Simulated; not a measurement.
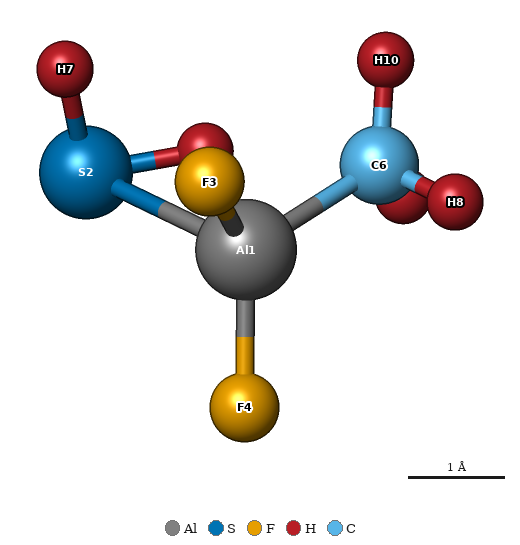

*The structure as given in the input (ball-and-stick view, seen at a tilt; atoms are numbered from 1 in the order of the input). Sticks mark near contacts.*

# Run report: CH₅AlF₂S, geometry relaxation

- system: CH₅AlF₂S
- method: RKS PBE0-D4/def2-TZVP

The geometry is a transition state displaced along its imaginary mode. The reaction was set up to form Al1–C6 and S2–H5 and to break Al1–S2 and H5–C6 (atoms counted from 1 in the order of the input); sticks are drawn by distance alone. Figures and captions count atoms from 1; the log counts them from 0 in places.

**Input file**
```yaml
crystal:
  periodic: [false, false, false]
  atoms:
    - {symbol: Al, position_ang: [-0.120234, -0.865061, -0.497359]}
    - {symbol: S, position_ang: [2.086955, 0.141880, -0.207392]}
    - {symbol: F, position_ang: [-0.503397, -0.624377, -2.095856]}
    - {symbol: F, position_ang: [-0.000884, -2.413664, 0.084435]}
    - {symbol: H, position_ang: [1.012206, 0.518401, 0.355601]}
    - {symbol: C, position_ang: [-0.885001, 0.425660, 0.734747]}
    - {symbol: H, position_ang: [1.879750, 0.939775, -1.271191]}
    - {symbol: H, position_ang: [-1.882184, -0.028785, 0.676984]}
    - {symbol: H, position_ang: [-0.601615, 0.429487, 1.800276]}
    - {symbol: H, position_ang: [-0.985497, 1.476584, 0.419754]}
basis:
  gaussian: {orbitals: def2-TZVP}
hamiltonian: {xc: pbe0, dispersion: d4}
relax: {f_tol: 0.005, max_steps: 200}
```

Command:
```bash
dft run in.yaml --threads 4 --pin off --events-out ev --progress --plain --max-ram 9574MiB
```

**Output**
```
Functional definition: PBE0
  name "PBE0"
  cite "Adamo & Barone, J. Chem. Phys. 110, 6158 (1999) doi:10.1063/1.478522"
  cite "Perdew, Burke & Ernzerhof, Phys. Rev. Lett. 77, 3865 (1996) doi:10.1103/PhysRevLett.77.3865"
  parent pbe
  parameter a = 0.25
  parameter kappa = 0.804
  parameter beta = 0.06672455060314922
  exchange = (1 - a)*pbe_x(kappa = kappa, mu = beta*pi^2/3) + a*exact_x
  correlation = pbe_c(beta = beta)
1262 factors; their error is unknown
mean field evaluation 1: about -23969.5820 eV, gradient 7.1e1 eV
mean field evaluation 2: about -23961.3833 eV, gradient 9.9e1 eV
mean field evaluation 4: about -23978.7312 eV, gradient 4.0e0 eV
mean field evaluation 8: about -23978.7670 eV, gradient 3.6e-2 eV
mean field evaluation 16: about -23978.8185 eV, gradient 1.4e-4 eV
mean field -23978.81847534 eV, -881.2053255420 hartree, gradient 1.1e-5 eV, S^2 0.000000; 0 other end points of the search recorded, 0 dependent functions left out
the calculation of the forces begins
reference -23978.81850808 eV, -881.2053267450 hartree; 29, 29 occupied and 168, 168 virtual orbitals, 1262 factors
relax step   1: F+E_penalty+E_count = -23978.99625760 eV  Δ(F+E_penalty+E_count) = +0.000e0 eV  max|allowed force component| = 3.150e0 eV/Å  Δτ_max = 0.0000 Å  (28 SCF iters, accepted)
these checks for a lower state are left out or cut short: starts, cluster_reference, orbital_swaps, neighbouring_geometries, increment
1262 factors; their error is unknown
mean field -23979.26641082 eV, -881.2217868670 hartree, gradient 1.1e-5 eV, S^2 0.000000; 0 other end points of the search recorded, 0 dependent functions left out
[... from here on the field's lines of each further geometry are left out, up to the last ...]
relax step   2: F+E_penalty+E_count = -23979.44164326 eV  Δ(F+E_penalty+E_count) = -4.454e-1 eV  max|allowed force component| = 4.481e-1 eV/Å  Δτ_max = 0.1995 Å  (30 SCF iters, accepted)
relax step   3: F+E_penalty+E_count = -23979.57501306 eV  Δ(F+E_penalty+E_count) = -1.334e-1 eV  max|allowed force component| = 7.781e-1 eV/Å  Δτ_max = 0.1918 Å  (29 SCF iters, accepted)
relax step   4: F+E_penalty+E_count = -23979.67732664 eV  Δ(F+E_penalty+E_count) = -1.023e-1 eV  max|allowed force component| = 5.909e-1 eV/Å  Δτ_max = 0.1975 Å  (30 SCF iters, accepted)
relax step   5: F+E_penalty+E_count = -23979.71607648 eV  Δ(F+E_penalty+E_count) = -3.875e-2 eV  max|allowed force component| = 5.541e-1 eV/Å  Δτ_max = 0.2000 Å  (30 SCF iters, accepted)
relax step   6: F+E_penalty+E_count = -23979.74741050 eV  Δ(F+E_penalty+E_count) = -3.133e-2 eV  max|allowed force component| = 3.502e-1 eV/Å  Δτ_max = 0.1951 Å  (30 SCF iters, accepted)
relax step   7: F+E_penalty+E_count = -23979.76114487 eV  Δ(F+E_penalty+E_count) = -1.373e-2 eV  max|allowed force component| = 2.425e-1 eV/Å  Δτ_max = 0.0707 Å  (29 SCF iters, accepted)
relax step   8: F+E_penalty+E_count = -23979.77414595 eV  Δ(F+E_penalty+E_count) = -1.300e-2 eV  max|allowed force component| = 1.887e-1 eV/Å  Δτ_max = 0.1088 Å  (29 SCF iters, accepted)
relax step   9: F+E_penalty+E_count = -23979.77702405 eV  Δ(F+E_penalty+E_count) = -2.878e-3 eV  max|allowed force component| = 1.124e-1 eV/Å  Δτ_max = 0.0562 Å  (30 SCF iters, accepted)
relax step  10: F+E_penalty+E_count = -23979.77785351 eV  Δ(F+E_penalty+E_count) = -8.295e-4 eV  max|allowed force component| = 2.546e-2 eV/Å  Δτ_max = 0.0182 Å  (31 SCF iters, accepted)
relax step  11: F+E_penalty+E_count = -23979.77792418 eV  Δ(F+E_penalty+E_count) = -7.067e-5 eV  max|allowed force component| = 2.265e-2 eV/Å  Δτ_max = 0.0166 Å  (30 SCF iters, accepted)
relax step  12: F+E_penalty+E_count = -23979.77795479 eV  Δ(F+E_penalty+E_count) = -3.061e-5 eV  max|allowed force component| = 1.083e-2 eV/Å  Δτ_max = 0.0011 Å  (23 SCF iters, accepted)
the calculation of the forces begins
reference -23979.61008387 eV, -881.2344166186 hartree; 29, 29 occupied and 168, 168 virtual orbitals, 1262 factors
relax step  13: F+E_penalty+E_count = -23979.77797297 eV  Δ(F+E_penalty+E_count) = -1.818e-5 eV  max|allowed force component| = 4.681e-3 eV/Å  Δτ_max = 0.0052 Å  (23 SCF iters, accepted)
```

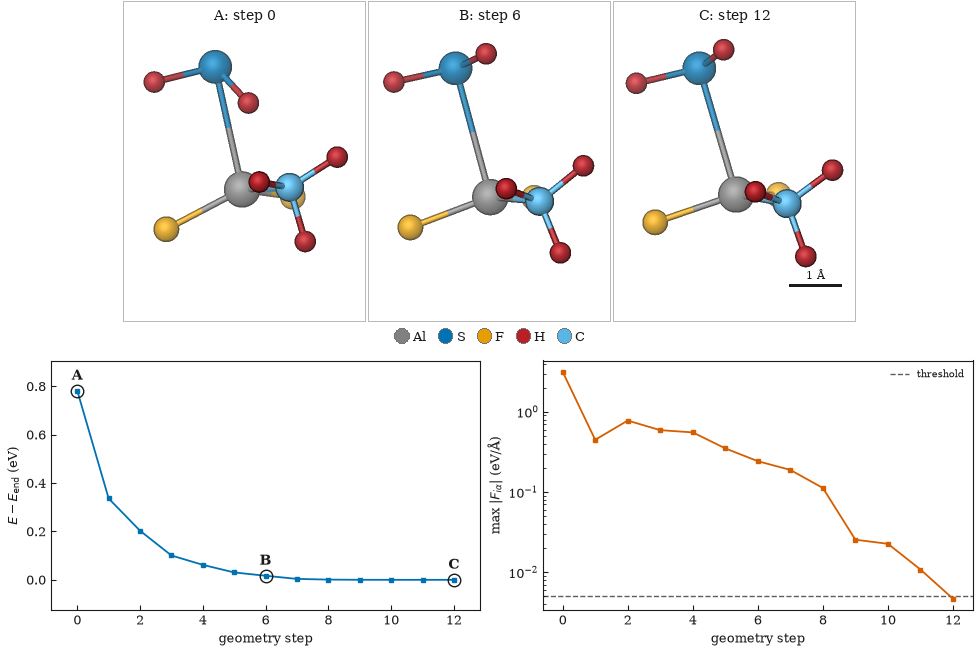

*Frames of the relaxation (ball-and-stick view, seen at a tilt) above the curves, on which the letters mark them (the first geometry is step 0 here and step 1 in the log).*

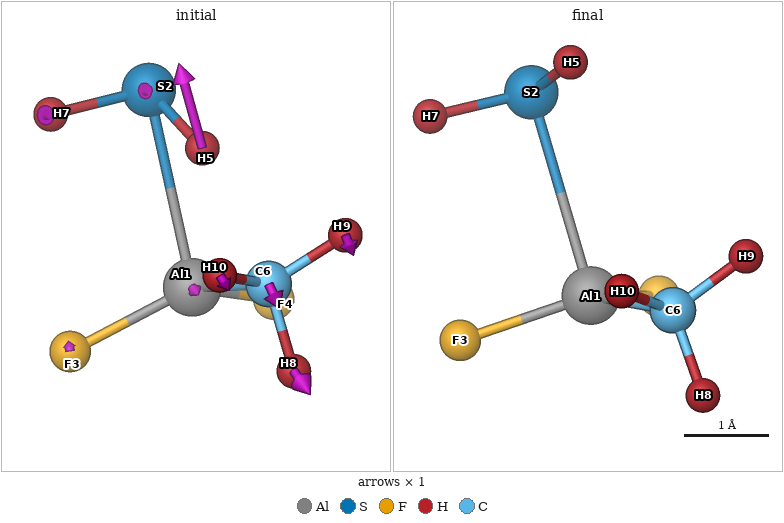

*Before (left) and after (right) the relaxation, at one scale (ball-and-stick view, seen at a tilt). The pink arrows give the displacements, at true length.*

Over 12 geometry steps the energy falls by 0.782 eV. The largest force component goes from 3.1 to 0.0047 eV/Å. The atom that moves furthest after the best rigid fit is H5 (1.09 Å). By element the largest moves are H 1.09 Å, C 0.35 Å, S 0.22 Å, Al 0.16 Å, F 0.14 Å. Among the contacts that change: Al1–S2 2.443 → 2.552 Å, S2–H5 1.270 → 1.344 Å, C6–H10 1.102 → 1.094 Å. Among the angles that change: Al1–S2–H5 53.9° → 97.9°, Al1–C6–H8 92.8° → 110.7°, S2–Al1–C6 90.4° → 104.6°. (Atoms are counted from 1 in the order of the input.)

```
1262 factors; their error is unknown
mean field -23979.61005077 eV, -881.2344154022 hartree, gradient 1.8e-5 eV, S^2 0.000000; 1 other end points of the search recorded, 0 dependent functions left out
the calculation of the forces begins
reference -23979.61008387 eV, -881.2344166186 hartree; 29, 29 occupied and 168, 168 virtual orbitals, 1262 factors
Total energy: -23979.77800607 eV, -881.2405876457 hartree
Atom 0 at    -0.255446    -0.833941    -0.441493 Å, force    -0.001140     0.001913    -0.002540 eV/Å
Atom 1 at     2.152599     0.006287    -0.344348 Å, force     0.000805    -0.004681    -0.000024 eV/Å
Atom 2 at    -0.359552    -0.567862    -2.081967 Å, force     0.000092    -0.001537     0.001240 eV/Å
Atom 3 at     0.059051    -2.401388     0.000575 Å, force     0.000282    -0.001289    -0.001023 eV/Å
Atom 4 at     1.948206     1.057353     0.467982 Å, force    -0.000685     0.004555     0.002642 eV/Å
Atom 5 at    -1.226740     0.323946     0.775776 Å, force     0.001988     0.001666     0.003554 eV/Å
Atom 6 at     1.994978     0.745093    -1.456564 Å, force    -0.000553     0.000338    -0.001576 eV/Å
Atom 7 at    -2.284390     0.044805     0.813356 Å, force     0.002147     0.000493    -0.000209 eV/Å
Atom 8 at    -0.844113     0.252790     1.798232 Å, force    -0.001765    -0.000701    -0.001685 eV/Å
Atom 9 at    -1.184495     1.372817     0.468449 Å, force    -0.001171    -0.000756    -0.000380 eV/Å
Dipole moment:     0.532890     0.753283     0.249396 e Å
```

**Trajectory as extended XYZ (Å, eV, eV/Å), 13 frames, from step=1 to step=13**
```
10
Properties=species:S:1:pos:R:3:forces:R:3 step=1 energy=-23978.99626
Al   -0.1202   -0.8651   -0.4974   -0.3644  -0.5305  -0.2975
S     2.0870    0.1419   -0.2074    3.1499  -1.0449  -1.6040
F    -0.5034   -0.6244   -2.0959    0.1526  -0.0627   0.1487
F    -0.0009   -2.4137    0.0844    0.0611   0.1586  -0.1353
H     1.0122    0.5184    0.3556   -1.9511   1.5564   1.6838
C    -0.8850    0.4257    0.7347   -0.5827   0.1626   0.2810
H     1.8798    0.9398   -1.2712   -0.0213  -0.0012   0.0227
H    -1.8822   -0.0288    0.6770   -0.3964   0.3196   0.3252
H    -0.6016    0.4295    1.8003   -0.0324  -0.2014  -0.3467
H    -0.9855    1.4766    0.4198   -0.0153  -0.3565  -0.0779
10
Properties=species:S:1:pos:R:3:forces:R:3 step=2 energy=-23979.44164
Al   -0.1483   -0.8658   -0.4870   -0.2598  -0.2010  -0.1221
S     2.1519    0.0786   -0.2959    0.2351  -0.0763  -0.2193
F    -0.4549   -0.6222   -2.1007    0.0778  -0.0574   0.0529
F     0.0315   -2.4165    0.0691    0.0530   0.0660  -0.0872
H     1.1588    0.6279    0.4353    0.2709   0.4183   0.3408
C    -0.9765    0.4018    0.7422   -0.4481  -0.0979   0.0528
H     1.9085    0.9293   -1.3119    0.0233  -0.0595   0.0015
H    -2.0157    0.0269    0.7528    0.0882   0.2592   0.1710
H    -0.6329    0.3934    1.7846   -0.0281  -0.1095  -0.1354
H    -1.0222    1.4464    0.4114   -0.0123  -0.1418  -0.0551
10
Properties=species:S:1:pos:R:3:forces:R:3 step=3 energy=-23979.57501
Al   -0.1906   -0.8827   -0.4950   -0.0492   0.0329   0.0310
S     2.1408    0.0485   -0.3233   -0.4409   0.3973   0.3928
F    -0.4439   -0.6373   -2.1173    0.0162  -0.0718   0.0072
F     0.0467   -2.4285    0.0515    0.0027   0.0047  -0.0793
H     1.2916    0.7403    0.5160    0.7781  -0.1733  -0.3028
C    -1.0173    0.3846    0.7375   -0.2771  -0.1317  -0.0352
H     1.9076    0.9203   -1.3227    0.0182  -0.0523  -0.0152
H    -2.0645    0.0613    0.7905   -0.0675   0.1521   0.1313
H    -0.6399    0.3684    1.7662    0.0132  -0.0880  -0.0721
H    -1.0305    1.4252    0.3966    0.0063  -0.0700  -0.0578
10
Properties=species:S:1:pos:R:3:forces:R:3 step=4 energy=-23979.67733
Al   -0.2118   -0.8884   -0.4982   -0.1350   0.0712   0.1299
S     2.1433    0.0462   -0.3283   -0.4558   0.3815   0.4282
F    -0.4480   -0.6493   -2.1237    0.0650  -0.0550  -0.0316
F     0.0442   -2.4351    0.0369    0.0395  -0.0256  -0.0758
H     1.4581    0.8338    0.5666    0.5909  -0.2732  -0.3961
C    -1.0690    0.3614    0.7308   -0.1698  -0.0669  -0.0096
H     1.9072    0.9054   -1.3368    0.0128  -0.0110  -0.0041
H    -2.1281    0.0915    0.8286    0.0445   0.0626   0.0295
H    -0.6517    0.3356    1.7438    0.0036  -0.0448  -0.0462
H    -1.0439    1.3987    0.3803    0.0044  -0.0387  -0.0243
10
Properties=species:S:1:pos:R:3:forces:R:3 step=5 energy=-23979.71608
Al   -0.3259   -0.9276   -0.4990    0.5541   0.0477  -0.1542
S     2.0928    0.0478   -0.3272   -0.2151   0.3304   0.2294
F    -0.4456   -0.7126   -2.1493   -0.1029  -0.0496   0.2457
F     0.0686   -2.4680   -0.0019   -0.1824   0.2308  -0.0542
H     1.6269    0.9380    0.5921    0.2729  -0.2678  -0.2828
C    -1.1165    0.3507    0.7346   -0.1972  -0.1125   0.0066
H     1.9833    0.9440   -1.3289   -0.0438  -0.1168   0.0560
H    -2.1782    0.1339    0.8735   -0.0996   0.0528   0.0733
H    -0.6564    0.3110    1.7274    0.0038  -0.0801  -0.0338
H    -1.0491    1.3827    0.3787    0.0100  -0.0349  -0.0861
10
Properties=species:S:1:pos:R:3:forces:R:3 step=6 energy=-23979.74741
Al   -0.2761   -0.9041   -0.4980   -0.0815  -0.0410   0.0991
S     2.1206    0.0585   -0.3137   -0.1802   0.3210   0.1044
F    -0.4780   -0.7093   -2.1396    0.1393   0.0244   0.1305
F     0.0188   -2.4637   -0.0008    0.0452   0.1712  -0.0618
H     1.8091    1.0024    0.6195    0.0877  -0.3502  -0.3424
C    -1.1432    0.3347    0.7265   -0.0710  -0.0457  -0.0076
H     1.9230    0.9127   -1.3404    0.0346  -0.0828   0.1056
H    -2.2074    0.1137    0.8563    0.0210  -0.0133  -0.0241
H    -0.6908    0.2889    1.7225    0.0003   0.0065  -0.0118
H    -1.0758    1.3661    0.3677    0.0046   0.0097   0.0080
10
Properties=species:S:1:pos:R:3:forces:R:3 step=7 energy=-23979.76115
Al   -0.2792   -0.8939   -0.4830    0.0189   0.0345   0.1462
S     2.1240    0.0544   -0.3171   -0.1128   0.1812   0.0205
F    -0.4321   -0.6714   -2.1220    0.0654   0.0200  -0.0117
F     0.0179   -2.4553   -0.0035    0.0319   0.0908  -0.0310
H     1.8309    1.0321    0.5761    0.0481  -0.2181  -0.2425
C    -1.1620    0.3301    0.7417   -0.0743  -0.0422  -0.0045
H     1.9504    0.8639   -1.3836    0.0118  -0.0636   0.1360
H    -2.2273    0.1018    0.8441    0.0018  -0.0073  -0.0009
H    -0.7296    0.2706    1.7454   -0.0013  -0.0014  -0.0040
H    -1.0928    1.3676    0.4020    0.0106   0.0060  -0.0081
10
Properties=species:S:1:pos:R:3:forces:R:3 step=8 energy=-23979.77415
Al   -0.2594   -0.8540   -0.4583    0.0358   0.0615   0.1887
S     2.1476    0.0193   -0.3392   -0.0897   0.1040  -0.0385
F    -0.3588   -0.5963   -2.0936   -0.0220   0.0191  -0.1555
F     0.0547   -2.4135    0.0021   -0.0016  -0.0649   0.0048
H     1.8718    1.0299    0.5099    0.0488  -0.0520  -0.1008
C    -1.2013    0.3284    0.7636   -0.0451  -0.0189  -0.0031
H     1.9524    0.7796   -1.4373    0.0291  -0.0432   0.1326
H    -2.2655    0.0747    0.8273    0.0575   0.0022  -0.0107
H    -0.7985    0.2576    1.7793   -0.0118   0.0023  -0.0233
H    -1.1429    1.3741    0.4462   -0.0010  -0.0101   0.0058
10
Properties=species:S:1:pos:R:3:forces:R:3 step=9 energy=-23979.77702
Al   -0.2611   -0.8484   -0.4494    0.0149   0.0778   0.1124
S     2.1448    0.0143   -0.3449   -0.0117   0.0353  -0.0161
F    -0.3553   -0.5852   -2.0863   -0.0222   0.0056  -0.1110
F     0.0500   -2.4109    0.0038    0.0102  -0.0547   0.0068
H     1.9192    1.0481    0.4857    0.0105  -0.0182  -0.0158
C    -1.2156    0.3245    0.7694   -0.0232  -0.0059   0.0048
H     1.9795    0.7715   -1.4457    0.0011  -0.0284   0.0380
H    -2.2776    0.0618    0.8210    0.0311   0.0017  -0.0044
H    -0.8221    0.2519    1.7884   -0.0100   0.0002  -0.0157
H    -1.1616    1.3722    0.4581   -0.0008  -0.0135   0.0009
10
Properties=species:S:1:pos:R:3:forces:R:3 step=10 energy=-23979.77785
Al   -0.2556   -0.8392   -0.4446   -0.0131   0.0043  -0.0058
S     2.1500    0.0092   -0.3448   -0.0055  -0.0072   0.0014
F    -0.3620   -0.5763   -2.0857    0.0055  -0.0037   0.0101
F     0.0570   -2.4055    0.0023    0.0043  -0.0012  -0.0033
H     1.9362    1.0492    0.4795    0.0028   0.0025  -0.0003
C    -1.2217    0.3243    0.7718    0.0255   0.0132   0.0015
H     1.9844    0.7587   -1.4486    0.0009   0.0030  -0.0035
H    -2.2800    0.0521    0.8181   -0.0186  -0.0113  -0.0069
H    -0.8329    0.2553    1.7919    0.0006   0.0013   0.0052
H    -1.1753    1.3719    0.4602   -0.0024  -0.0010   0.0018
10
Properties=species:S:1:pos:R:3:forces:R:3 step=11 energy=-23979.77792
Al   -0.2558   -0.8357   -0.4417   -0.0058   0.0089  -0.0160
S     2.1505    0.0064   -0.3454    0.0021   0.0226   0.0064
F    -0.3578   -0.5692   -2.0828   -0.0007  -0.0068   0.0141
F     0.0586   -2.4026    0.0017    0.0009  -0.0031  -0.0023
H     1.9492    1.0558    0.4715    0.0016  -0.0170  -0.0132
C    -1.2266    0.3236    0.7746    0.0170   0.0107   0.0049
H     1.9906    0.7492   -1.4552    0.0003  -0.0064   0.0084
H    -2.2843    0.0472    0.8151   -0.0117  -0.0053  -0.0033
H    -0.8420    0.2531    1.7963   -0.0010  -0.0008   0.0011
H    -1.1822    1.3721    0.4661   -0.0027  -0.0030  -0.0001
10
Properties=species:S:1:pos:R:3:forces:R:3 step=12 energy=-23979.77796
Al   -0.2557   -0.8352   -0.4419   -0.0042   0.0070  -0.0085
S     2.1513    0.0064   -0.3450    0.0017   0.0061   0.0009
F    -0.3588   -0.5692   -2.0828    0.0001  -0.0045   0.0083
F     0.0590   -2.4021    0.0014    0.0005  -0.0038  -0.0018
H     1.9485    1.0556    0.4708   -0.0002  -0.0038  -0.0035
C    -1.2264    0.3238    0.7748    0.0108   0.0073   0.0047
H     1.9912    0.7482   -1.4551    0.0006  -0.0022   0.0029
H    -2.2842    0.0466    0.8146   -0.0054  -0.0030  -0.0023
H    -0.8422    0.2533    1.7967   -0.0016  -0.0008  -0.0006
H    -1.1827    1.3724    0.4665   -0.0023  -0.0023  -0.0001
10
Properties=species:S:1:pos:R:3:forces:R:3 step=13 energy=-23979.77797
Al   -0.2554   -0.8339   -0.4415   -0.0011   0.0019  -0.0025
S     2.1526    0.0063   -0.3443    0.0008  -0.0047   0.0000
F    -0.3596   -0.5679   -2.0820    0.0001  -0.0015   0.0012
F     0.0591   -2.4014    0.0006    0.0003  -0.0013  -0.0010
H     1.9482    1.0574    0.4680   -0.0007   0.0046   0.0026
C    -1.2267    0.3239    0.7758    0.0020   0.0017   0.0036
H     1.9950    0.7451   -1.4566   -0.0006   0.0003  -0.0016
H    -2.2844    0.0448    0.8134    0.0021   0.0005  -0.0002
H    -0.8441    0.2528    1.7982   -0.0018  -0.0007  -0.0017
H    -1.1845    1.3728    0.4684   -0.0012  -0.0008  -0.0004
```

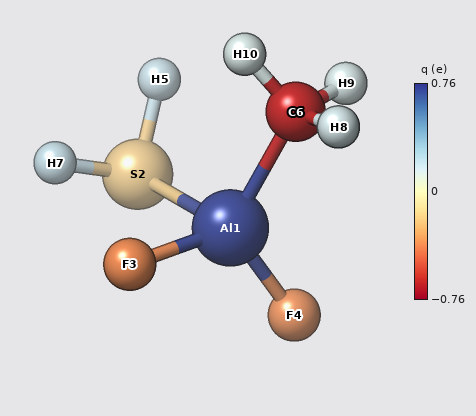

*Mulliken charges, as the colour of each atom (ball-and-stick view, seen at a tilt; atoms are numbered from 1 in the order of the input).*

By element: Al +0.72, S −0.19, F −0.38 to −0.37, H +0.14 to +0.22 and C −0.64 e.

**Summary**

```json
{"quantity": "outcome", "value": "converged"}
{"quantity": "total energy", "value": "−23979.7780 eV"}
{"quantity": "mean-field energy", "value": "−23979.6101 eV"}
{"quantity": "dispersion energy", "value": "−0.1679 eV"}
{"quantity": "SCF solution under orbital rotations", "value": "stable"}
{"quantity": "largest force (length of the vector) at the end", "value": "0.005 eV/Å"}
{"quantity": "dipole moment", "value": "4.59 D"}
{"quantity": "hardware", "value": "4 threads of Arm Neoverse V1, 23 GiB of memory available, shared host"}
{"quantity": "wall time", "value": "40 s (CPU time 2.5 min)"}
{"quantity": "peak memory", "value": "0.53 GiB"}
```
